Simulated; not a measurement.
# H vacancy in MgH₂: how the atoms around it move

An H vacancy in MgH₂, a crystal with space group Pbcn: charge state +1, in a supercell of 71 atoms. The atoms were relaxed with LDA.

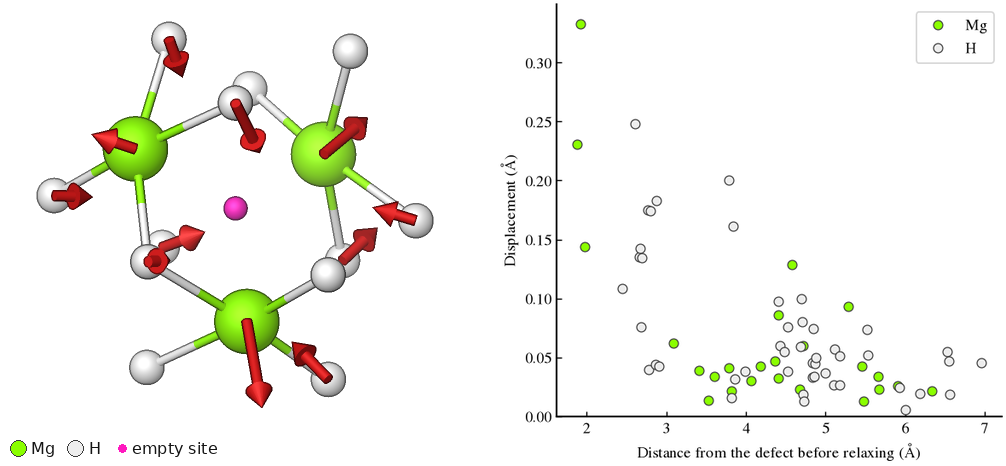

Left: the surroundings of the defect before relaxing, with arrows 5 times as long as the displacements. Right: how far each atom moves.

The nearest neighbours of the empty site are three Mg. Their distance from it grows from 1.92 to 2.15 Å on average. One H from farther out comes as near as that, 2.35 Å away. The largest displacement is 0.33 Å; beyond 3.5 Å, half the shortest distance between a defect and its periodic image, no atom moves by more than 0.21 Å.

Measured cost: 9.5 s on 4 threads of Arm Neoverse V2, shared host (relaxation of atoms, LDA, Mg24H47, 71 atoms, charge +1, k-mesh 1×1×1, cutoff 420 eV).
